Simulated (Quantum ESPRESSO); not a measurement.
Consider TiS2 (P-3m1).

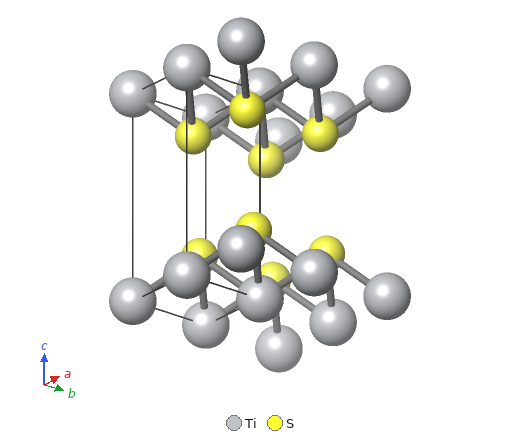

The structure (titanium light grey, sulfur yellow). Bonds to atoms that aren't drawn are left out. 2×2×1 cells are drawn. Some periodic images of atoms are drawn too.

```xyz
3
Lattice="3.4120 0.0000 0.0000 -1.7060 2.9549 0.0000 0.0000 0.0000 5.6950" Properties=species:S:1:pos:R:3 pbc="T T T"
Ti    0.0000    0.0000    0.0000
S     1.7060    0.9850    4.2713
S     0.0000    1.9699    1.4238
```

Absorber: atom 1, with 6 S at 2.43 Å (octahedral, site symmetry -3m). Method: Quantum ESPRESSO XSpectra, LDA, excited-electron core hole (neutral cell), 9-atom cell with 5.9 Å between holes, 5×5×5 k points, dipole transitions, Lorentzian half width 0.47 eV up to 4 eV, rising linearly to 4 eV at 25 eV.

The database entry behind the starting cell is an old determination (1949), so it need not match the best structure at ambient conditions.

Where do the maxima of the Ti K edge fall?

Main maxima up to 30 eV above the zero (height): 1.5 eV (0.21), 9.6 eV (1.71) and 21.8 eV (1.55). A K edge sees empty p states. The first eV above the zero hold little dipole weight, as the lowest empty bands are of d character; the main edge, of 4p character, rises through 0.6 near 6 eV above the zero. The total-energy difference is 4971.82 eV. One term is added: -22.68 eV, since the hole is spin-paired here and a spin-polarised one costs that much less in the free atom (computed apart). The photon energy is then 4949.14 eV. The tabulated edge of the element is 4966 eV. The functional leaves an error in such absolute values: in the free atom LDA prices this hole 13.2 eV below PBE (computed apart), and PBE is itself good to a few eV.

The Ti K spectrum (energy from the energy zero of the input (xe0, at the border of filled and empty states); intensity scaled to a mean of 1 over the first 20 eV; the points at xe0, where the cut of filled states can leave a spike, are interpolated; polarised curves are means over the symmetry-equivalent atoms):

```tsv
E (eV)	isotropic	ε ⊥ c	ε ∥ c
-2.0	0.03	0.03	0.03
-0.5	0.06	0.07	0.04
1.0	0.16	0.22	0.06
2.5	0.13	0.16	0.08
4.0	0.15	0.16	0.12
5.5	0.37	0.39	0.33
7.0	1.04	1.05	1.04
8.5	1.56	1.59	1.49
10.0	1.69	1.76	1.54
11.5	1.38	1.38	1.37
13.0	1.22	1.17	1.32
14.5	1.25	1.20	1.36
16.0	1.30	1.27	1.36
17.5	1.37	1.36	1.40
19.0	1.46	1.46	1.45
20.5	1.53	1.56	1.48
22.0	1.55	1.58	1.51
23.5	1.53	1.54	1.52
25.0	1.51	1.50	1.52
26.5	1.50	1.49	1.51
28.0	1.50	1.49	1.50
29.5	1.49	1.49	1.49
31.0	1.48	1.48	1.46
```

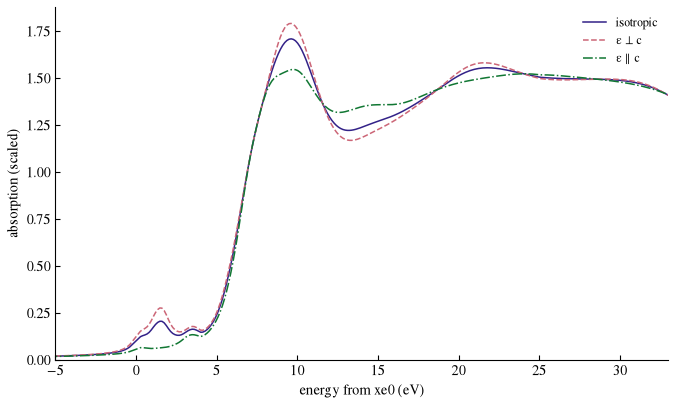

The Ti K edge.

The unit cell's mesh shows no gap over 0.35 eV. That is right for a metallic compound; for a small-gap or correlated insulator it would be the fault of the functional or of the assumed magnetic order, and the hole would be screened too well. Quadrupole 1s→3d transitions, which feed the pre-edge, are not in the dipole spectrum. The holes are only 5.9 Å apart, so the shape is probably not converged with cell size; no larger cell was run here. Lifetime broadening is put in by hand, and intensities beyond about 20 eV depend on it and on the partial waves. The structure is a published determination, not relaxed.

Measured cost of the runs behind these results (LDA, TiS2, cutoff 40 Ry), on shared hosts:

| program | run | atoms | k-mesh | core hole | hardware | wall time |
| --- | --- | --- | --- | --- | --- | --- |
| Quantum ESPRESSO's pw.x | SCF | 3 | 9×9×5 | – | 4 MPI ranks of Intel Xeon Platinum 8488C (Sapphire Rapids) | 5 s |
| Quantum ESPRESSO's pw.x | SCF | 9 | 5×5×5 | XCH | 4 MPI ranks of Intel Xeon Platinum 8488C (Sapphire Rapids) | 30 s |
| Quantum ESPRESSO's xspectra.x | a stored spectrum broadened anew | 9 | 5×5×5 | XCH | 1 thread of Intel Xeon Platinum 8488C (Sapphire Rapids) | 4.1 s |

Each time is that of one step. Some steps read the files of earlier runs, which need not all be listed here.

[Banner, clock and machine lines of the logs are left out without a mark of their own.]

[Logs are printed without paths, hosts, clocks, repeated set-up lines and the standing remarks that a program may print on its own settings, such as how far it seeks lower states.]

[Hosts, paths, dates, database ids (printed as entryN), source tags and the programs' standing remarks are cut or masked in the printed files.]

[Lists of maxima count a maximum above −3 eV only where it reaches 4 % of the highest in the window and stands out from its surroundings by 2 % of it (1.5 % where it reaches 55 %); shoulders and weaker maxima are passed over, and of the rest the first, up to two pre-edge ones and the few strongest are named.]

[This study's Quantum ESPRESSO runs used version 7.5.]
